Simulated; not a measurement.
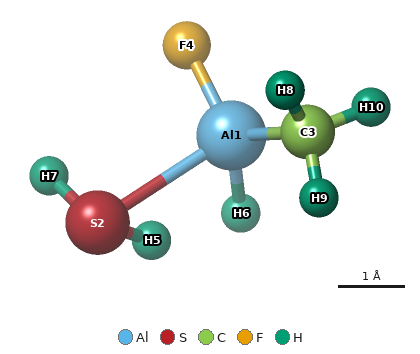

The structure as given in the input (ball-and-stick view, seen at a tilt; atoms are numbered from 1 in the order of the input). Sticks mark near contacts.

# Geometry relaxation of CH6AlFS (part 1 of 3)

CH6AlFS, computed with RKS PBE0-D4/def2-TZVP.

The geometry is a transition state displaced along its imaginary mode. The reaction was set up to form Al1–H6 and S2–H5 and to break Al1–S2 and H5–H6 (atoms counted from 1 in the order of the input); sticks are drawn by distance alone. Figures and captions count atoms from 1; the log counts them from 0 in places.

Input file
```yaml
crystal:
  periodic: [false, false, false]
  atoms:
    - {symbol: Al, position_ang: [0.035210, -0.192082, 0.603116]}
    - {symbol: S, position_ang: [1.778232, 1.069233, -0.684146]}
    - {symbol: C, position_ang: [-1.553814, -0.377479, -0.509585]}
    - {symbol: F, position_ang: [0.038384, 0.641360, 2.063829]}
    - {symbol: H, position_ang: [1.862922, -0.069753, -0.283172]}
    - {symbol: H, position_ang: [1.163408, -1.281529, 0.512269]}
    - {symbol: H, position_ang: [2.297605, 1.571032, 0.456145]}
    - {symbol: H, position_ang: [-2.131305, 0.533906, -0.643365]}
    - {symbol: H, position_ang: [-1.295970, -0.777433, -1.494301]}
    - {symbol: H, position_ang: [-2.194673, -1.117254, -0.020690]}
basis:
  gaussian: {orbitals: def2-TZVP}
hamiltonian: {xc: pbe0, dispersion: d4}
relax: {f_tol: 0.005, max_steps: 200}
```

Machine: 4 threads of Arm Neoverse V2, 23 GiB of memory available, shared host.

Launched with:
```bash
dft run in.yaml --threads 4 --pin off --events-out ev --progress --plain --max-ram 9574MiB
```

The program's output
```
Functional definition: PBE0
  name "PBE0"
  cite "Adamo & Barone, J. Chem. Phys. 110, 6158 (1999) doi:10.1063/1.478522"
  cite "Perdew, Burke & Ernzerhof, Phys. Rev. Lett. 77, 3865 (1996) doi:10.1103/PhysRevLett.77.3865"
  parent pbe
  parameter a = 0.25
  parameter kappa = 0.804
  parameter beta = 0.06672455060314922
  exchange = (1 - a)*pbe_x(kappa = kappa, mu = beta*pi^2/3) + a*exact_x
  correlation = pbe_c(beta = beta)
1150 factors; their error is unknown
mean field evaluation 1: about -21269.0235 eV, gradient 6.3e1 eV
mean field evaluation 2: about -21263.3405 eV, gradient 8.2e1 eV
mean field evaluation 4: about -21276.9171 eV, gradient 4.2e0 eV
mean field evaluation 8: about -21276.9514 eV, gradient 2.3e-2 eV
mean field evaluation 16: about -21276.9924 eV, gradient 2.2e-5 eV
mean field -21276.99244813 eV, -781.9150504053 hartree, gradient 2.2e-5 eV, S^2 0.000000; 0 other end points of the search recorded, 0 dependent functions left out
the calculation of the forces begins
reference -21276.99248065 eV, -781.9150516003 hartree; 25, 25 occupied and 147, 147 virtual orbitals, 1150 factors
relax step   1: F+E_penalty+E_count = -21277.14965194 eV  Δ(F+E_penalty+E_count) = +0.000e0 eV  max|allowed force component| = 5.807e0 eV/Å  Δτ_max = 0.0000 Å  (27 SCF iters, accepted)
these checks for a lower state are left out or cut short: starts, cluster_reference, orbital_swaps, neighbouring_geometries, increment
1150 factors; their error is unknown
mean field -21277.56472604 eV, -781.9360812305 hartree, gradient 1.1e-5 eV, S^2 0.000000; 0 other end points of the search recorded, 0 dependent functions left out
[... from here on the field's lines of each further geometry are left out, up to the last ...]
relax step   2: F+E_penalty+E_count = -21277.72065232 eV  Δ(F+E_penalty+E_count) = -5.710e-1 eV  max|allowed force component| = 1.305e0 eV/Å  Δτ_max = 0.1949 Å  (30 SCF iters, accepted)
relax step   3: F+E_penalty+E_count = -21277.82478449 eV  Δ(F+E_penalty+E_count) = -1.041e-1 eV  max|allowed force component| = 6.130e-1 eV/Å  Δτ_max = 0.1938 Å  (29 SCF iters, accepted)
relax step   4: F+E_penalty+E_count = -21277.87802396 eV  Δ(F+E_penalty+E_count) = -5.324e-2 eV  max|allowed force component| = 5.485e-1 eV/Å  Δτ_max = 0.1999 Å  (29 SCF iters, accepted)
relax step   5: F+E_penalty+E_count = -21277.93389945 eV  Δ(F+E_penalty+E_count) = -5.588e-2 eV  max|allowed force component| = 5.664e-1 eV/Å  Δτ_max = 0.1940 Å  (30 SCF iters, accepted)
relax step   6: F+E_penalty+E_count = -21277.94539542 eV  Δ(F+E_penalty+E_count) = -1.150e-2 eV  max|allowed force component| = 4.627e-1 eV/Å  Δτ_max = 0.1948 Å  (29 SCF iters, accepted)
relax step   7: F+E_penalty+E_count = -21277.95873082 eV  Δ(F+E_penalty+E_count) = -1.334e-2 eV  max|allowed force component| = 2.281e-1 eV/Å  Δτ_max = 0.0691 Å  (28 SCF iters, accepted)
relax step   8: F+E_penalty+E_count = -21277.96142150 eV  Δ(F+E_penalty+E_count) = -2.691e-3 eV  max|allowed force component| = 3.961e-2 eV/Å  Δτ_max = 0.0102 Å  (30 SCF iters, accepted)
relax step   9: F+E_penalty+E_count = -21277.96164476 eV  Δ(F+E_penalty+E_count) = -2.233e-4 eV  max|allowed force component| = 7.571e-2 eV/Å  Δτ_max = 0.0145 Å  (29 SCF iters, accepted)
relax step  10: F+E_penalty+E_count = -21277.96207678 eV  Δ(F+E_penalty+E_count) = -4.320e-4 eV  max|allowed force component| = 2.337e-2 eV/Å  Δτ_max = 0.0192 Å  (29 SCF iters, accepted)
relax step  11: F+E_penalty+E_count = -21277.96212753 eV  Δ(F+E_penalty+E_count) = -5.075e-5 eV  max|allowed force component| = 1.110e-2 eV/Å  Δτ_max = 0.0065 Å  (31 SCF iters, accepted)
relax step  12: F+E_penalty+E_count = -21277.96215404 eV  Δ(F+E_penalty+E_count) = -2.651e-5 eV  max|allowed force component| = 9.199e-3 eV/Å  Δτ_max = 0.0079 Å  (30 SCF iters, accepted)
relax step  13: F+E_penalty+E_count = -21277.96216569 eV  Δ(F+E_penalty+E_count) = -1.165e-5 eV  max|allowed force component| = 6.295e-3 eV/Å  Δτ_max = 0.0099 Å  (30 SCF iters, accepted)
relax step  14: F+E_penalty+E_count = -21277.96218996 eV  Δ(F+E_penalty+E_count) = -2.427e-5 eV  max|allowed force component| = 9.196e-3 eV/Å  Δτ_max = 0.0067 Å  (30 SCF iters, accepted)
relax step  15: F+E_penalty+E_count = -21277.96219999 eV  Δ(F+E_penalty+E_count) = -1.003e-5 eV  max|allowed force component| = 5.333e-3 eV/Å  Δτ_max = 0.0018 Å  (23 SCF iters, accepted)
relax step  16: F+E_penalty+E_count = -21277.96221203 eV  Δ(F+E_penalty+E_count) = -1.204e-5 eV  max|allowed force component| = 2.368e-3 eV/Å  Δτ_max = 0.0057 Å  (31 SCF iters, accepted)
relax step  17: F+E_penalty+E_count = -21277.96222330 eV  Δ(F+E_penalty+E_count) = -1.128e-5 eV  max|allowed force component| = 5.758e-3 eV/Å  Δτ_max = 0.0087 Å  (31 SCF iters, accepted)
relax step  18: F+E_penalty+E_count = -21277.96224244 eV  Δ(F+E_penalty+E_count) = -1.913e-5 eV  max|allowed force component| = 1.742e-2 eV/Å  Δτ_max = 0.0190 Å  (30 SCF iters, accepted)
relax step  19: F+E_penalty+E_count = -21277.96226758 eV  Δ(F+E_penalty+E_count) = -2.514e-5 eV  max|allowed force component| = 2.641e-2 eV/Å  Δτ_max = 0.0142 Å  (30 SCF iters, accepted)
relax step  20: F+E_penalty+E_count = -21277.96227264 eV  Δ(F+E_penalty+E_count) = -5.061e-6 eV  max|allowed force component| = 8.028e-2 eV/Å  Δτ_max = 0.0443 Å  (29 SCF iters, accepted)
relax step  21: F+E_penalty+E_count = -21277.96235213 eV  Δ(F+E_penalty+E_count) = -7.949e-5 eV  max|allowed force component| = 5.487e-2 eV/Å  Δτ_max = 0.0152 Å  (30 SCF iters, accepted)
relax step  22: F+E_penalty+E_count = -21277.96282675 eV  Δ(F+E_penalty+E_count) = -4.746e-4 eV  max|allowed force component| = 6.445e-3 eV/Å  Δτ_max = 0.0320 Å  (29 SCF iters, accepted)
relax step  23: F+E_penalty+E_count = -21277.96310261 eV  Δ(F+E_penalty+E_count) = -2.759e-4 eV  max|allowed force component| = 1.341e-1 eV/Å  Δτ_max = 0.1100 Å  (29 SCF iters, accepted)
relax step  24: F+E_penalty+E_count = -21277.96378395 eV  Δ(F+E_penalty+E_count) = -6.813e-4 eV  max|allowed force component| = 5.137e-2 eV/Å  Δτ_max = 0.0084 Å  (31 SCF iters, accepted)
relax step  25: F+E_penalty+E_count = -21277.96455870 eV  Δ(F+E_penalty+E_count) = -7.747e-4 eV  max|allowed force component| = 5.891e-2 eV/Å  Δτ_max = 0.0589 Å  (29 SCF iters, accepted)
relax step  26: F+E_penalty+E_count = -21277.95869463 eV  Δ(F+E_penalty+E_count) = +5.864e-3 eV  max|allowed force component| = 4.866e-1 eV/Å  Δτ_max = 0.1639 Å  (28 SCF iters, rejected (line search))
relax step  27: F+E_penalty+E_count = -21277.96484489 eV  Δ(F+E_penalty+E_count) = -2.862e-4 eV  max|allowed force component| = 8.173e-2 eV/Å  Δτ_max = 0.0731 Å  (29 SCF iters, accepted)
relax step  28: F+E_penalty+E_count = -21277.96586458 eV  Δ(F+E_penalty+E_count) = -1.020e-3 eV  max|allowed force component| = 1.403e-1 eV/Å  Δτ_max = 0.0950 Å  (29 SCF iters, accepted)
relax step  29: F+E_penalty+E_count = -21277.96764890 eV  Δ(F+E_penalty+E_count) = -1.784e-3 eV  max|allowed force component| = 1.533e-1 eV/Å  Δτ_max = 0.0511 Å  (28 SCF iters, accepted)
relax step  30: F+E_penalty+E_count = -21277.96943512 eV  Δ(F+E_penalty+E_count) = -1.786e-3 eV  max|allowed force component| = 7.766e-2 eV/Å  Δτ_max = 0.0533 Å  (29 SCF iters, accepted)
relax step  31: F+E_penalty+E_count = -21277.97078644 eV  Δ(F+E_penalty+E_count) = -1.351e-3 eV  max|allowed force component| = 1.879e-1 eV/Å  Δτ_max = 0.1119 Å  (30 SCF iters, accepted)
relax step  32: F+E_penalty+E_count = -21277.97261000 eV  Δ(F+E_penalty+E_count) = -1.824e-3 eV  max|allowed force component| = 2.373e-1 eV/Å  Δτ_max = 0.0685 Å  (29 SCF iters, accepted)
relax step  33: F+E_penalty+E_count = -21277.97788898 eV  Δ(F+E_penalty+E_count) = -5.279e-3 eV  max|allowed force component| = 4.632e-2 eV/Å  Δτ_max = 0.1399 Å  (29 SCF iters, accepted)
relax step  34: F+E_penalty+E_count = -21277.97852551 eV  Δ(F+E_penalty+E_count) = -6.365e-4 eV  max|allowed force component| = 1.675e-1 eV/Å  Δτ_max = 0.0753 Å  (29 SCF iters, accepted)
relax step  35: F+E_penalty+E_count = -21277.96587393 eV  Δ(F+E_penalty+E_count) = +1.265e-2 eV  max|allowed force component| = 6.819e-1 eV/Å  Δτ_max = 0.1959 Å  (28 SCF iters, rejected (line search))
relax step  36: F+E_penalty+E_count = -21277.97991476 eV  Δ(F+E_penalty+E_count) = -1.389e-3 eV  max|allowed force component| = 9.375e-2 eV/Å  Δτ_max = 0.0788 Å  (29 SCF iters, accepted)
relax step  37: F+E_penalty+E_count = -21277.98150026 eV  Δ(F+E_penalty+E_count) = -1.586e-3 eV  max|allowed force component| = 4.835e-2 eV/Å  Δτ_max = 0.0456 Å  (29 SCF iters, accepted)
relax step  38: F+E_penalty+E_count = -21277.98034791 eV  Δ(F+E_penalty+E_count) = +1.152e-3 eV  max|allowed force component| = 1.762e-1 eV/Å  Δτ_max = 0.0924 Å  (29 SCF iters, rejected (line search))
relax step  39: F+E_penalty+E_count = -21277.98243731 eV  Δ(F+E_penalty+E_count) = -9.370e-4 eV  max|allowed force component| = 4.030e-2 eV/Å  Δτ_max = 0.0451 Å  (29 SCF iters, accepted)
relax step  40: F+E_penalty+E_count = -21277.98276915 eV  Δ(F+E_penalty+E_count) = -3.318e-4 eV  max|allowed force component| = 7.732e-2 eV/Å  Δτ_max = 0.0542 Å  (29 SCF iters, accepted)
relax step  41: F+E_penalty+E_count = -21277.98302279 eV  Δ(F+E_penalty+E_count) = -2.536e-4 eV  max|allowed force component| = 5.980e-2 eV/Å  Δτ_max = 0.0180 Å  (30 SCF iters, accepted)
relax step  42: F+E_penalty+E_count = -21277.98319335 eV  Δ(F+E_penalty+E_count) = -1.706e-4 eV  max|allowed force component| = 2.893e-2 eV/Å  Δτ_max = 0.0489 Å  (29 SCF iters, accepted)
relax step  43: F+E_penalty+E_count = -21277.98337115 eV  Δ(F+E_penalty+E_count) = -1.778e-4 eV  max|allowed force component| = 9.586e-3 eV/Å  Δτ_max = 0.0222 Å  (30 SCF iters, accepted)
relax step  44: F+E_penalty+E_count = -21277.98341412 eV  Δ(F+E_penalty+E_count) = -4.296e-5 eV  max|allowed force component| = 5.168e-3 eV/Å  Δτ_max = 0.0093 Å  (31 SCF iters, accepted)
relax step  45: F+E_penalty+E_count = -21277.98342359 eV  Δ(F+E_penalty+E_count) = -9.473e-6 eV  max|allowed force component| = 3.704e-3 eV/Å  Δτ_max = 0.0044 Å  (23 SCF iters, accepted)
the calculation of the forces begins
reference -21277.82668519 eV, -781.9457080517 hartree; 25, 25 occupied and 147, 147 virtual orbitals, 1150 factors
relax step  46: F+E_penalty+E_count = -21277.98343052 eV  Δ(F+E_penalty+E_count) = -6.933e-6 eV  max|allowed force component| = 1.733e-3 eV/Å  Δτ_max = 0.0063 Å  (21 SCF iters, accepted)
```

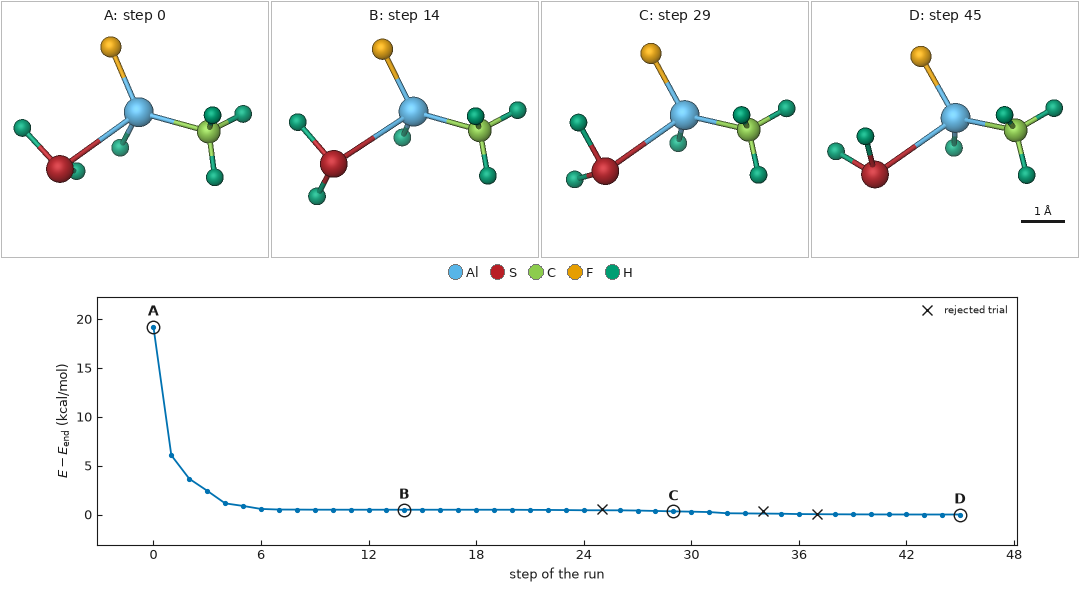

Frames of the relaxation (ball-and-stick view, seen at a tilt) above the curves, on which the letters mark them (the first geometry is step 0 here and step 1 in the log).

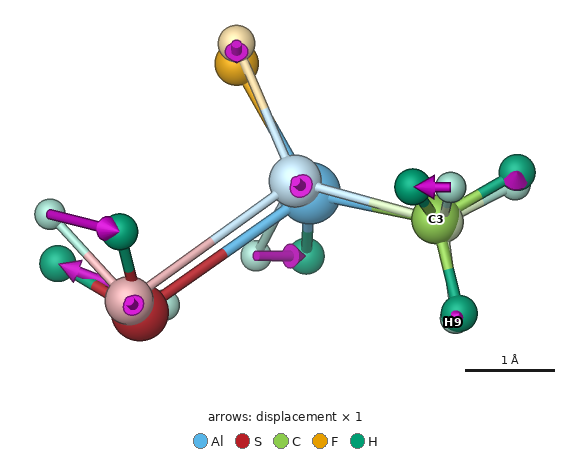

Start (faint) and end (solid) with the displacements as pink arrows, at true length (ball-and-stick view, seen at a tilt). The two geometries are laid on each other by the best rigid fit. The atom that moves furthest after the best rigid fit is H5 (1.29 Å). By element the largest moves are H 1.29 Å, Al 0.42 Å, F 0.37 Å, S 0.34 Å, C 0.08 Å. Distances before and after: S2–H5 1.210 → 1.344 Å, Al1–S2 2.507 → 2.564 Å, Al1–H6 1.571 → 1.590 Å, C3–H8 1.087 → 1.094 Å. Among the angles that change: Al1–S2–H5 53.5° → 92.8°, S2–Al1–H6 79.6° → 96.9°, S2–Al1–C3 108.8° → 100.8°. After 45 geometry steps the energy has fallen by 19.2 kcal/mol. The largest force component goes from 5.8 to 0.0017 eV/Å. The line search rejected the trial steps at points 25, 34, 37 (counted from 0) and went back. (Atoms are counted from 1 in the order of the input.)

```
1150 factors; their error is unknown
mean field -21277.82665168 eV, -781.9457068205 hartree, gradient 2.5e-5 eV, S^2 0.000000; 1 other end points of the search recorded, 0 dependent functions left out
the calculation of the forces begins
reference -21277.82668519 eV, -781.9457080517 hartree; 25, 25 occupied and 147, 147 virtual orbitals, 1150 factors
Total energy: -21277.98346403 eV, -781.9514695678 hartree
Atom 0 at     0.086296    -0.602984     0.619109 Å, force     0.000557    -0.001357    -0.000806 eV/Å
Atom 1 at     1.808928     0.691858    -0.769799 Å, force     0.000273    -0.001011    -0.000679 eV/Å
Atom 2 at    -1.535533    -0.284094    -0.419460 Å, force    -0.000886     0.001733    -0.001253 eV/Å
Atom 3 at     0.310905     0.338887     1.986212 Å, force     0.000533     0.000982     0.001564 eV/Å
Atom 4 at     2.734321     0.635329     0.203545 Å, force    -0.000054     0.000576    -0.000176 eV/Å
Atom 5 at     0.856562    -1.994085     0.628905 Å, force    -0.000210     0.000599     0.000197 eV/Å
Atom 6 at     1.371739     1.897786    -0.366327 Å, force    -0.000094    -0.000279     0.000705 eV/Å
Atom 7 at    -1.779658     0.779317    -0.501779 Å, force    -0.000281    -0.000609     0.000225 eV/Å
Atom 8 at    -1.457559    -0.691536    -1.432365 Å, force     0.000208     0.000170     0.000490 eV/Å
Atom 9 at    -2.396002    -0.770477     0.052058 Å, force    -0.000046    -0.000803    -0.000269 eV/Å
Dipole moment:     0.377573     0.380011    -0.445736 e Å
```

Trajectory as extended XYZ (Å, eV, eV/Å), 46 frames, from step=1 to step=46
```
10
Properties=species:S:1:pos:R:3:forces:R:3 step=1 energy=-21277.14965
Al    0.0352   -0.1921    0.6031   -0.8150   0.2572   0.5699
S     1.7782    1.0692   -0.6841   -0.3133   5.8068  -1.9608
C    -1.5538   -0.3775   -0.5096    0.2138  -0.0996   0.1712
F     0.0384    0.6414    2.0638   -0.0293  -0.1452  -0.4001
H     1.8629   -0.0698   -0.2832    1.2235  -5.1288   1.4535
H     1.1634   -1.2815    0.5123   -0.0112  -0.7332   0.3177
H     2.2976    1.5710    0.4561   -0.0668  -0.0767  -0.0959
H    -2.1313    0.5339   -0.6434   -0.0680   0.1280   0.0003
H    -1.2960   -0.7774   -1.4943   -0.0036   0.0137  -0.0090
H    -2.1947   -1.1173   -0.0207   -0.1301  -0.0221  -0.0467
10
Properties=species:S:1:pos:R:3:forces:R:3 step=2 energy=-21277.72065
Al    0.0224   -0.2170    0.6175   -0.2230  -0.0207   0.3448
S     1.7443    1.1729   -0.6906   -0.2965   1.3049  -0.1970
C    -1.5594   -0.3817   -0.5010    0.0684   0.0033   0.0701
F     0.0288    0.6562    2.0484   -0.0254  -0.0614  -0.2482
H     2.0272   -0.0702   -0.3881    0.6816  -1.2239   0.0523
H     1.0861   -1.4140    0.6073   -0.0360  -0.0789   0.0785
H     2.2942    1.6022    0.4628   -0.0686   0.0167  -0.0568
H    -2.1233    0.5417   -0.6367   -0.0248   0.0480   0.0050
H    -1.2967   -0.7747   -1.4878   -0.0120   0.0066  -0.0081
H    -2.2235   -1.1154   -0.0316   -0.0637   0.0054  -0.0404
10
Properties=species:S:1:pos:R:3:forces:R:3 step=3 energy=-21277.82478
Al   -0.0012   -0.2482    0.6454   -0.0842   0.2116   0.1119
S     1.6940    1.1895   -0.6665    0.2752  -0.5440   0.1287
C    -1.5682   -0.3835   -0.4944   -0.0298  -0.0058   0.0609
F     0.0183    0.6756    2.0403   -0.0737  -0.0427  -0.0947
H     2.1955   -0.0778   -0.4837   -0.0282   0.6130  -0.2622
H     1.0521   -1.4255    0.6425    0.0968  -0.2876   0.1083
H     2.2782    1.6056    0.4736   -0.0817   0.0251  -0.0263
H    -2.1200    0.5486   -0.6325    0.0004   0.0109   0.0212
H    -1.2984   -0.7718   -1.4818   -0.0025   0.0056   0.0088
H    -2.2503   -1.1125   -0.0428   -0.0724   0.0138  -0.0567
```
